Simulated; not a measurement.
# Molecular dynamics, with input and output: C2HF3Ti

The run: molecular dynamics of C2HF3Ti, SMILES C#[C][Ti]([F])([F])[F]. Method and program: RKS BLYP-d4/def2-SVP.

The geometry comes from this level: PBE0-D4/def2-TZVP. Figures and captions count atoms from 1; the log counts them from 0 in places.

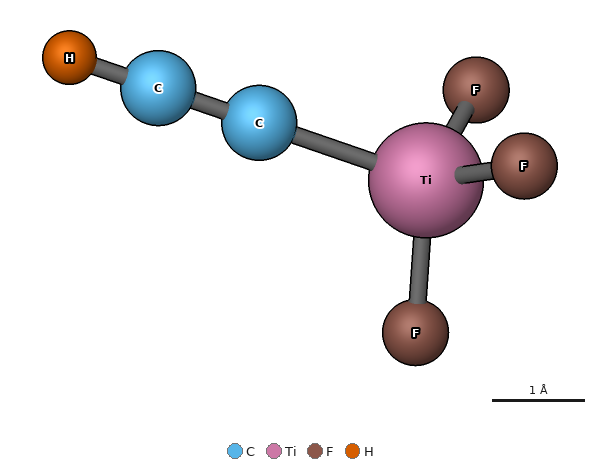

The input geometry (ball-and-stick view, seen at a tilt). Sticks mark near contacts.

**The input**
```yaml
crystal:
  periodic: [false, false, false]
  atoms:
    - {symbol: C, position_ang: [0.030069, -1.541550, 1.426817]}
    - {symbol: C, position_ang: [0.018575, -0.655408, 0.597779]}
    - {symbol: Ti, position_ang: [-0.002710, 0.810019, -0.773153]}
    - {symbol: F, position_ang: [-1.238337, 0.453982, -1.943703]}
    - {symbol: F, position_ang: [1.557044, 0.872805, -1.539262]}
    - {symbol: F, position_ang: [-0.344281, 2.313749, 0.030529]}
    - {symbol: H, position_ang: [0.040937, -2.321697, 2.155292]}
basis:
  gaussian: {orbitals: def2-SVP}
hamiltonian: {xc: {name: BLYP}, dispersion: d4}
md: {timestep: 1 fs, n_steps: 20, ensemble: nvt_langevin, temperature: 300, initial_velocities: maxwell_boltzmann, friction: 0.01, seed: 861}
```

Run on 4 threads of Arm Neoverse V2, 23 GiB of memory available, shared host.

Command:
```bash
dft run in.yaml --threads 4 --pin off --events-out ev --progress --plain --max-ram 10444MiB
```

**Log**
```
Functional definition: BLYP
  name "BLYP"
  cite "Becke, Phys. Rev. A 38, 3098 (1988) doi:10.1103/PhysRevA.38.3098"
  cite "Lee, Yang & Parr, Phys. Rev. B 37, 785 (1988) doi:10.1103/PhysRevB.37.785"
  parameter beta = 0.0042
  parameter a = 0.04918
  parameter b = 0.132
  parameter c = 0.2533
  parameter d = 0.349
  exchange = b88_x(beta = beta)
  correlation = lyp_c(a = a, b = b, c = c, d = d)
1198 factors; their error is unknown
mean field evaluation 1: about -33336.5151 eV, gradient 7.8e1 eV
mean field evaluation 2: about -32906.6737 eV, gradient 4.3e2 eV
mean field evaluation 4: about -33320.4337 eV, gradient 1.1e2 eV
mean field evaluation 8: about -33349.3461 eV, gradient 1.4e0 eV
mean field evaluation 16: about -33349.3080 eV, gradient 3.9e-4 eV
mean field -33349.30801070 eV, -1225.5644644205 hartree, gradient 6.0e-5 eV, S^2 0.000000; 0 other end points of the search recorded, 0 dependent functions left out
the calculation of the forces begins
reference -33349.30846395 eV, -1225.5644810769 hartree; 31, 31 occupied and 75, 75 virtual orbitals, 1198 factors
md step     0: t =     0.00 fs  T =   257.1 K  F+E_penalty+E_count = -33349.62130138 eV  E_kin = 0.232668 eV  (29 SCF iters)
these checks for a lower state are left out or cut short: starts, cluster_reference, orbital_swaps, neighbouring_geometries, increment
1198 factors; their error is unknown
mean field -33349.29881440 eV, -1225.5641264627 hartree, gradient 1.8e-5 eV, S^2 0.000000; 0 other end points of the search recorded, 0 dependent functions left out
[... from here on the field's lines of each further geometry are left out, up to the last ...]
md step     1: t =     1.00 fs  T =   262.7 K  F+E_penalty+E_count = -33349.61167387 eV  E_kin = 0.237723 eV  (34 SCF iters, 3 dispersion substeps)
md step     2: t =     2.00 fs  T =   261.6 K  F+E_penalty+E_count = -33349.61008641 eV  E_kin = 0.236656 eV  (33 SCF iters, 3 dispersion substeps)
md step     3: t =     3.00 fs  T =   248.4 K  F+E_penalty+E_count = -33349.61054732 eV  E_kin = 0.224729 eV  (33 SCF iters, 3 dispersion substeps)
md step     4: t =     4.00 fs  T =   237.9 K  F+E_penalty+E_count = -33349.60660225 eV  E_kin = 0.215225 eV  (34 SCF iters, 3 dispersion substeps)
md step     5: t =     5.00 fs  T =   220.9 K  F+E_penalty+E_count = -33349.59873570 eV  E_kin = 0.199857 eV  (35 SCF iters, 3 dispersion substeps)
md step     6: t =     6.00 fs  T =   221.6 K  F+E_penalty+E_count = -33349.58649525 eV  E_kin = 0.200538 eV  (34 SCF iters, 3 dispersion substeps)
md step     7: t =     7.00 fs  T =   206.0 K  F+E_penalty+E_count = -33349.57055356 eV  E_kin = 0.186373 eV  (35 SCF iters, 3 dispersion substeps)
md step     8: t =     8.00 fs  T =   177.6 K  F+E_penalty+E_count = -33349.55222849 eV  E_kin = 0.160739 eV  (35 SCF iters, 3 dispersion substeps)
md step     9: t =     9.00 fs  T =   178.3 K  F+E_penalty+E_count = -33349.52958685 eV  E_kin = 0.161325 eV  (35 SCF iters, 3 dispersion substeps)
md step    10: t =    10.00 fs  T =   133.3 K  F+E_penalty+E_count = -33349.50934119 eV  E_kin = 0.120575 eV  (35 SCF iters, 3 dispersion substeps)
md step    11: t =    11.00 fs  T =   129.8 K  F+E_penalty+E_count = -33349.50353835 eV  E_kin = 0.117488 eV  (35 SCF iters, 3 dispersion substeps)
md step    12: t =    12.00 fs  T =   116.3 K  F+E_penalty+E_count = -33349.51000634 eV  E_kin = 0.105245 eV  (35 SCF iters, 3 dispersion substeps)
md step    13: t =    13.00 fs  T =   112.5 K  F+E_penalty+E_count = -33349.51910861 eV  E_kin = 0.101759 eV  (35 SCF iters, 3 dispersion substeps)
md step    14: t =    14.00 fs  T =   113.3 K  F+E_penalty+E_count = -33349.52518792 eV  E_kin = 0.102546 eV  (34 SCF iters, 3 dispersion substeps)
md step    15: t =    15.00 fs  T =   124.3 K  F+E_penalty+E_count = -33349.53382385 eV  E_kin = 0.112470 eV  (35 SCF iters, 3 dispersion substeps)
md step    16: t =    16.00 fs  T =   122.3 K  F+E_penalty+E_count = -33349.54763200 eV  E_kin = 0.110691 eV  (33 SCF iters, 3 dispersion substeps)
md step    17: t =    17.00 fs  T =   134.4 K  F+E_penalty+E_count = -33349.55765013 eV  E_kin = 0.121652 eV  (34 SCF iters, 3 dispersion substeps)
md step    18: t =    18.00 fs  T =   111.6 K  F+E_penalty+E_count = -33349.56185073 eV  E_kin = 0.101012 eV  (35 SCF iters, 3 dispersion substeps)
md step    19: t =    19.00 fs  T =   123.4 K  F+E_penalty+E_count = -33349.56605603 eV  E_kin = 0.111691 eV  (34 SCF iters, 3 dispersion substeps)
the calculation of the forces begins
reference -33349.26900909 eV, -1225.5630311376 hartree; 31, 31 occupied and 75, 75 virtual orbitals, 1198 factors
1198 factors; their error is unknown
mean field evaluation 192: about -33349.2517 eV, gradient 5.3e0 eV
mean field -33349.26855593 eV, -1225.5630144844 hartree, gradient 1.7e-5 eV, S^2 0.000000; 1 other end points of the search recorded, 0 dependent functions left out
the calculation of the forces begins
reference -33349.26900909 eV, -1225.5630311376 hartree; 31, 31 occupied and 75, 75 virtual orbitals, 1198 factors
md step    20: t =    20.00 fs  T =   143.1 K  F+E_penalty+E_count = -33349.57277623 eV  E_kin = 0.129523 eV  (32 SCF iters, 3 dispersion substeps)
```

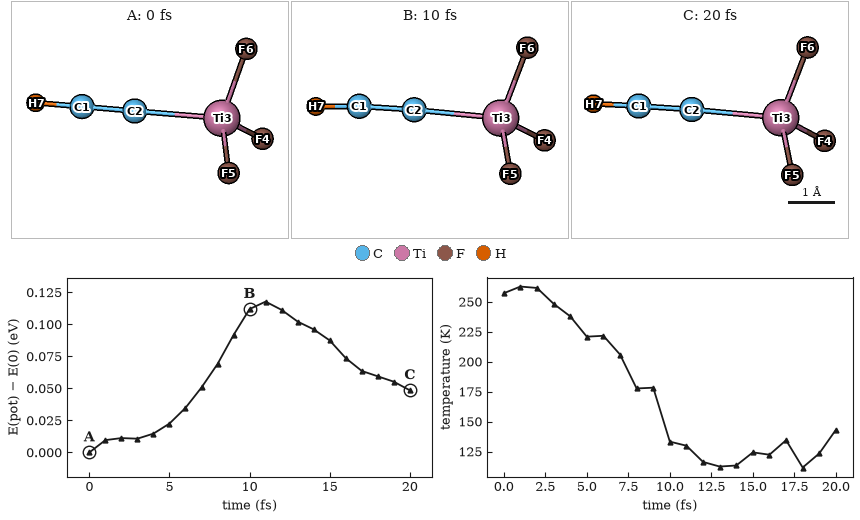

Frames of the molecular dynamics (ball-and-stick, seen at a tilt) above the curves, on which the letters mark them. The trajectory kept here has 21 frames over 20 fs. The temperature starts at 257 K, ranges from 112 to 263 K and averages 124 K over the second half. The potential energy ends 0.049 eV above its first value. After an unweighted best fit of the last frame on the first, the root-mean-square displacement is 0.07 Å.

```
Total energy: -33349.57322939 eV, -1225.5742110273 hartree
Atom 0 at    -0.035051    -1.606739     1.481183 Å, force    -0.012596     0.190619    -0.223905 eV/Å
Atom 1 at    -0.000597    -0.680049     0.670496 Å, force     0.070346     0.787719    -0.752558 eV/Å
Atom 2 at     0.017459     0.808321    -0.738020 Å, force    -0.875312    -0.013523    -0.947876 eV/Å
Atom 3 at    -1.188133     0.460072    -2.034707 Å, force     0.864628     0.221083     1.164367 eV/Å
Atom 4 at     1.559768     0.898344    -1.581822 Å, force    -0.232599    -0.020505     0.391719 eV/Å
Atom 5 at    -0.388412     2.346417     0.034662 Å, force     0.198945    -0.525925    -0.229893 eV/Å
Atom 6 at    -0.079388    -2.422183     2.158295 Å, force    -0.013411    -0.639468     0.598146 eV/Å
Dipole moment:     0.033229    -0.260448     0.288377 e Å
```

**Trajectory as extended XYZ (Å, eV, eV/Å), 21 frames, from step=0 to step=20**
```
7
Properties=species:S:1:pos:R:3:forces:R:3 step=0 time_fs=0.0 energy=-33349.62130 temperature=257.1
C     0.0301   -1.5415    1.4268    0.0192  -1.3142   1.2263
C     0.0186   -0.6554    0.5978   -0.0220   1.5567  -1.4548
Ti   -0.0027    0.8100   -0.7732    0.0023  -0.1347   0.1255
F    -1.2383    0.4540   -1.9437   -0.2959  -0.0768  -0.2870
F     1.5570    0.8728   -1.5393    0.3730   0.0236  -0.1903
F    -0.3443    2.3137    0.0305   -0.0816   0.3674   0.1841
H     0.0409   -2.3217    2.1553    0.0049  -0.4220   0.3963
7
Properties=species:S:1:pos:R:3:forces:R:3 step=1 time_fs=1.0 energy=-33349.61167 temperature=262.7
C     0.0292   -1.5427    1.4284   -0.0314  -1.3546   1.1808
C     0.0165   -0.6567    0.6029    0.0116   1.8008  -1.6393
Ti    0.0004    0.8097   -0.7705   -0.3291  -0.1259   0.0393
F    -1.2377    0.4555   -1.9519   -0.1037  -0.0285  -0.0931
F     1.5537    0.8719   -1.5411    0.4745   0.0277  -0.2191
F    -0.3461    2.3168    0.0311   -0.0495   0.2794   0.1395
H     0.0174   -2.3376    2.1312    0.0276  -0.5989   0.5918
7
Properties=species:S:1:pos:R:3:forces:R:3 step=2 time_fs=2.0 energy=-33349.61009 temperature=261.6
C     0.0281   -1.5445    1.4316   -0.0883  -1.4336   1.1666
C     0.0139   -0.6571    0.6069    0.0512   1.8123  -1.6075
Ti    0.0037    0.8095   -0.7679   -0.6486  -0.1069  -0.0718
F    -1.2377    0.4569   -1.9603    0.0899   0.0200   0.1042
F     1.5509    0.8712   -1.5432    0.5624   0.0306  -0.2418
F    -0.3476    2.3197    0.0317   -0.0184   0.1952   0.0975
H    -0.0081   -2.3593    2.1139    0.0519  -0.5176   0.5527
7
Properties=species:S:1:pos:R:3:forces:R:3 step=3 time_fs=3.0 energy=-33349.61055 temperature=248.4
C     0.0268   -1.5465    1.4354   -0.1627  -1.6520   1.2586
C     0.0111   -0.6570    0.6104    0.0903   1.7180  -1.4841
Ti    0.0067    0.8088   -0.7654   -0.9372  -0.0673  -0.1908
F    -1.2378    0.4575   -1.9689    0.2734   0.0656   0.2940
F     1.5488    0.8710   -1.5452    0.6291   0.0316  -0.2555
F    -0.3492    2.3227    0.0323    0.0129   0.1042   0.0527
H    -0.0338   -2.3847    2.1030    0.0942  -0.2001   0.3251
7
Properties=species:S:1:pos:R:3:forces:R:3 step=4 time_fs=4.0 energy=-33349.60660 temperature=237.9
C     0.0256   -1.5494    1.4391   -0.2504  -1.8213   1.2863
C     0.0085   -0.6562    0.6128    0.1261   1.4725  -1.2277
Ti    0.0097    0.8080   -0.7628   -1.2030  -0.0051  -0.3216
F    -1.2378    0.4574   -1.9773    0.4457   0.1075   0.4747
F     1.5472    0.8709   -1.5471    0.6835   0.0320  -0.2638
F    -0.3514    2.3259    0.0323    0.0449   0.0099   0.0079
H    -0.0568   -2.4114    2.0957    0.1532   0.2046   0.0442
7
Properties=species:S:1:pos:R:3:forces:R:3 step=5 time_fs=5.0 energy=-33349.59874 temperature=220.9
C     0.0244   -1.5539    1.4436   -0.3308  -1.6469   1.0106
C     0.0059   -0.6545    0.6141    0.1600   0.9941  -0.7646
Ti    0.0125    0.8071   -0.7605   -1.4464   0.0821  -0.4471
F    -1.2378    0.4571   -1.9856    0.6005   0.1444   0.6393
F     1.5459    0.8710   -1.5489    0.7326   0.0315  -0.2711
F    -0.3536    2.3291    0.0326    0.0774  -0.0898  -0.0395
H    -0.0765   -2.4353    2.0878    0.2068   0.4845  -0.1275
7
Properties=species:S:1:pos:R:3:forces:R:3 step=6 time_fs=6.0 energy=-33349.58650 temperature=221.6
C     0.0223   -1.5593    1.4486   -0.3919  -1.1914   0.5056
C     0.0030   -0.6519    0.6146    0.1908   0.3552  -0.1636
Ti    0.0152    0.8061   -0.7584   -1.6634   0.1990  -0.5672
F    -1.2376    0.4571   -1.9938    0.7380   0.1757   0.7881
F     1.5452    0.8716   -1.5503    0.7716   0.0294  -0.2746
F    -0.3557    2.3327    0.0331    0.1113  -0.1991  -0.0916
H    -0.0931   -2.4553    2.0791    0.2435   0.6312  -0.1967
7
Properties=species:S:1:pos:R:3:forces:R:3 step=7 time_fs=7.0 energy=-33349.57055 temperature=206.0
C     0.0197   -1.5653    1.4543   -0.4183  -0.4860  -0.1670
C     0.0006   -0.6495    0.6151    0.2177  -0.3146   0.4580
Ti    0.0180    0.8055   -0.7562   -1.8514   0.3068  -0.6862
F    -1.2368    0.4574   -2.0015    0.8616   0.2037   0.9254
F     1.5449    0.8722   -1.5522    0.7977   0.0276  -0.2715
F    -0.3579    2.3364    0.0336    0.1438  -0.2998  -0.1384
H    -0.1068   -2.4672    2.0702    0.2489   0.5623  -0.1203
7
Properties=species:S:1:pos:R:3:forces:R:3 step=8 time_fs=8.0 energy=-33349.55223 temperature=177.6
C     0.0166   -1.5715    1.4601   -0.3970   0.3511  -0.8820
C    -0.0015   -0.6483    0.6165    0.2372  -0.8587   0.9572
Ti    0.0208    0.8052   -0.7539   -1.9984   0.3743  -0.7948
F    -1.2353    0.4578   -2.0089    0.9664   0.2277   1.0475
F     1.5446    0.8731   -1.5547    0.8077   0.0263  -0.2598
F    -0.3602    2.3394    0.0338    0.1705  -0.3765  -0.1724
H    -0.1160   -2.4696    2.0617    0.2136   0.2558   0.1043
7
Properties=species:S:1:pos:R:3:forces:R:3 step=9 time_fs=9.0 energy=-33349.52959 temperature=178.3
C     0.0132   -1.5779    1.4652   -0.3520   1.1292  -1.5008
C    -0.0027   -0.6477    0.6192    0.2467  -1.2697   1.3216
Ti    0.0230    0.8049   -0.7516   -2.1007   0.4206  -0.8891
F    -1.2331    0.4584   -2.0160    1.0529   0.2467   1.1548
F     1.5446    0.8744   -1.5574    0.7962   0.0248  -0.2377
F    -0.3631    2.3420    0.0336    0.1941  -0.4427  -0.2011
H    -0.1227   -2.4681    2.0566    0.1628  -0.1089   0.3523
7
Properties=species:S:1:pos:R:3:forces:R:3 step=10 time_fs=10.0 energy=-33349.50934 temperature=133.3
C     0.0097   -1.5836    1.4696   -0.3106   1.6424  -1.8881
C    -0.0028   -0.6480    0.6234    0.2458  -1.5073   1.5183
Ti    0.0247    0.8047   -0.7494   -2.1529   0.4255  -0.9709
F    -1.2306    0.4588   -2.0225    1.1217   0.2621   1.2461
F     1.5450    0.8758   -1.5596    0.7618   0.0237  -0.2056
F    -0.3662    2.3435    0.0336    0.2102  -0.4837  -0.2182
H    -0.1285   -2.4675    2.0562    0.1240  -0.3626   0.5183
7
Properties=species:S:1:pos:R:3:forces:R:3 step=11 time_fs=11.0 energy=-33349.50354 temperature=129.8
C     0.0065   -1.5881    1.4724   -0.3041   1.6081  -1.8444
C    -0.0022   -0.6498    0.6289    0.2362  -1.4896   1.4791
Ti    0.0257    0.8043   -0.7470   -2.1741   0.4025  -1.0280
F    -1.2281    0.4586   -2.0279    1.1734   0.2747   1.3217
F     1.5450    0.8775   -1.5617    0.7193   0.0222  -0.1705
F    -0.3688    2.3442    0.0339    0.2208  -0.5128  -0.2298
H    -0.1318   -2.4721    2.0622    0.1285  -0.3051   0.4719
7
Properties=species:S:1:pos:R:3:forces:R:3 step=12 time_fs=12.0 energy=-33349.51001 temperature=116.3
C     0.0036   -1.5914    1.4735   -0.3302   1.1192  -1.4355
C    -0.0016   -0.6529    0.6350    0.2238  -1.2532   1.2386
Ti    0.0262    0.8040   -0.7450   -2.1587   0.3692  -1.0513
F    -1.2249    0.4578   -2.0323    1.2056   0.2848   1.3773
F     1.5453    0.8792   -1.5639    0.6598   0.0200  -0.1280
F    -0.3713    2.3450    0.0346    0.2312  -0.5479  -0.2458
H    -0.1322   -2.4797    2.0750    0.1685   0.0078   0.2447
7
Properties=species:S:1:pos:R:3:forces:R:3 step=13 time_fs=13.0 energy=-33349.51911 temperature=112.5
C     0.0003   -1.5931    1.4740   -0.3553   0.4218  -0.8422
C    -0.0019   -0.6565    0.6417    0.2106  -0.8514   0.8505
Ti    0.0263    0.8039   -0.7437   -2.0922   0.3195  -1.0500
F    -1.2214    0.4571   -2.0356    1.2159   0.2905   1.4080
F     1.5464    0.8809   -1.5661    0.5741   0.0163  -0.0737
F    -0.3735    2.3457    0.0348    0.2380  -0.5750  -0.2594
H    -0.1290   -2.4865    2.0914    0.2089   0.3784  -0.0332
7
Properties=species:S:1:pos:R:3:forces:R:3 step=14 time_fs=14.0 energy=-33349.52519 temperature=113.3
C    -0.0037   -1.5938    1.4741   -0.3613  -0.3176  -0.1922
C    -0.0023   -0.6604    0.6488    0.1959  -0.3414   0.3684
Ti    0.0258    0.8037   -0.7428   -1.9911   0.2621  -1.0291
F    -1.2177    0.4569   -2.0377    1.2058   0.2900   1.4158
F     1.5477    0.8831   -1.5682    0.4803   0.0109  -0.0170
F    -0.3753    2.3458    0.0348    0.2397  -0.5906  -0.2674
H    -0.1239   -2.4905    2.1079    0.2307   0.6866  -0.2785
7
Properties=species:S:1:pos:R:3:forces:R:3 step=15 time_fs=15.0 energy=-33349.53382 temperature=124.3
C    -0.0084   -1.5950    1.4740   -0.3331  -0.8192   0.2991
C    -0.0022   -0.6648    0.6556    0.1808   0.1728  -0.1151
Ti    0.0247    0.8036   -0.7420   -1.8477   0.2062  -0.9981
F    -1.2134    0.4570   -2.0387    1.1738   0.2840   1.4014
F     1.5491    0.8860   -1.5702    0.3728   0.0042   0.0454
F    -0.3766    2.3459    0.0348    0.2369  -0.5991  -0.2713
H    -0.1183   -2.4865    2.1213    0.2165   0.7511  -0.3613
7
Properties=species:S:1:pos:R:3:forces:R:3 step=16 time_fs=16.0 energy=-33349.54763 temperature=122.3
C    -0.0132   -1.5969    1.4747   -0.2752  -0.9391   0.4907
C    -0.0021   -0.6692    0.6616    0.1672   0.5774  -0.4971
Ti    0.0234    0.8036   -0.7412   -1.6692   0.1526  -0.9713
F    -1.2089    0.4573   -2.0385    1.1261   0.2740   1.3700
F     1.5509    0.8892   -1.5725    0.2501  -0.0036   0.1155
F    -0.3779    2.3457    0.0348    0.2308  -0.5980  -0.2699
H    -0.1115   -2.4745    2.1296    0.1701   0.5367  -0.2379
7
Properties=species:S:1:pos:R:3:forces:R:3 step=17 time_fs=17.0 energy=-33349.55765 temperature=134.4
C    -0.0182   -1.5987    1.4760   -0.2069  -0.8356   0.4859
C    -0.0023   -0.6732    0.6665    0.1549   0.9001  -0.7998
Ti    0.0221    0.8044   -0.7404   -1.4797   0.0971  -0.9560
F    -1.2040    0.4576   -2.0380    1.0746   0.2642   1.3338
F     1.5530    0.8925   -1.5752    0.1207  -0.0109   0.1899
F    -0.3800    2.3459    0.0345    0.2242  -0.5896  -0.2645
H    -0.1043   -2.4592    2.1340    0.1122   0.1748   0.0106
7
Properties=species:S:1:pos:R:3:forces:R:3 step=18 time_fs=18.0 energy=-33349.56185 temperature=111.6
C    -0.0233   -1.6004    1.4775   -0.1372  -0.5700   0.3308
C    -0.0022   -0.6764    0.6695    0.1372   1.0730  -0.9675
Ti    0.0208    0.8057   -0.7396   -1.2871   0.0486  -0.9500
F    -1.1990    0.4582   -2.0373    1.0172   0.2538   1.2910
F     1.5553    0.8952   -1.5778   -0.0044  -0.0158   0.2618
F    -0.3826    2.3465    0.0344    0.2177  -0.5766  -0.2567
H    -0.0962   -2.4435    2.1385    0.0566  -0.2129   0.2906
7
Properties=species:S:1:pos:R:3:forces:R:3 step=19 time_fs=19.0 energy=-33349.56606 temperature=123.4
C    -0.0286   -1.6031    1.4794   -0.0745  -0.1895   0.0593
C    -0.0015   -0.6786    0.6706    0.1098   1.0055  -0.9249
Ti    0.0193    0.8072   -0.7388   -1.0877   0.0095  -0.9498
F    -1.1938    0.4590   -2.0361    0.9478   0.2398   1.2351
F     1.5575    0.8970   -1.5801   -0.1204  -0.0184   0.3284
F    -0.3854    2.3467    0.0343    0.2090  -0.5530  -0.2440
H    -0.0882   -2.4311    2.1467    0.0159  -0.4939   0.4961
7
Properties=species:S:1:pos:R:3:forces:R:3 step=20 time_fs=20.0 energy=-33349.57278 temperature=143.1
C    -0.0351   -1.6067    1.4812   -0.0126   0.1906  -0.2239
C    -0.0006   -0.6800    0.6705    0.0703   0.7877  -0.7526
Ti    0.0175    0.8083   -0.7380   -0.8753  -0.0135  -0.9479
F    -1.1881    0.4601   -2.0347    0.8646   0.2211   1.1644
F     1.5598    0.8983   -1.5818   -0.2326  -0.0205   0.3917
F    -0.3884    2.3464    0.0347    0.1989  -0.5259  -0.2299
H    -0.0794   -2.4222    2.1583   -0.0134  -0.6395   0.5981
```

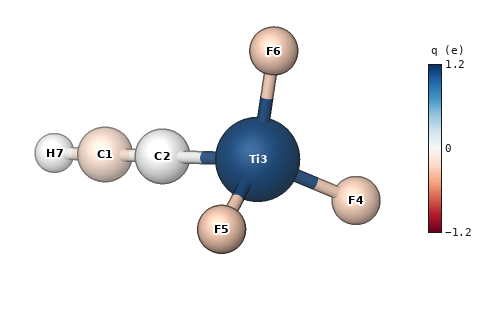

Mulliken charges, as the colour of each atom (ball-and-stick view, seen at a tilt; atoms are numbered from 1 in the order of the input). By element: C −0.24 to −0.01, Ti +1.13, F −0.31 to −0.29 and H 0.00 e.

**Summary**

| quantity | value |
| --- | --- |
| outcome | finished |
| mean temperature over the second half | 124 K |
| trajectory | 20 steps, 20 fs |
| ensemble | nvt_langevin |
| temperature in the input | 300 K |
| time step | 1 fs |
| potential energy (last step) | −33349.5732 eV |
| mean-field energy (last step) | −33349.2690 eV |
| dispersion energy (last step) | −0.3042 eV |
| SCF solution under orbital rotations (last step) | stable |
| largest force (length of the vector) (last step) | 1.467 eV/Å |
| dipole moment (last step) | 1.87 D |
| wall time | 22 s (CPU time 83 s) |
| peak memory | 0.43 GiB |

**Notes**

So short a trajectory is not equilibrated. The logged temperature at the start can lie below the typed one, since it is counted over all degrees of freedom. The temperature stays far from the 300 K of the thermostat over the second half: the run isn't equilibrated.
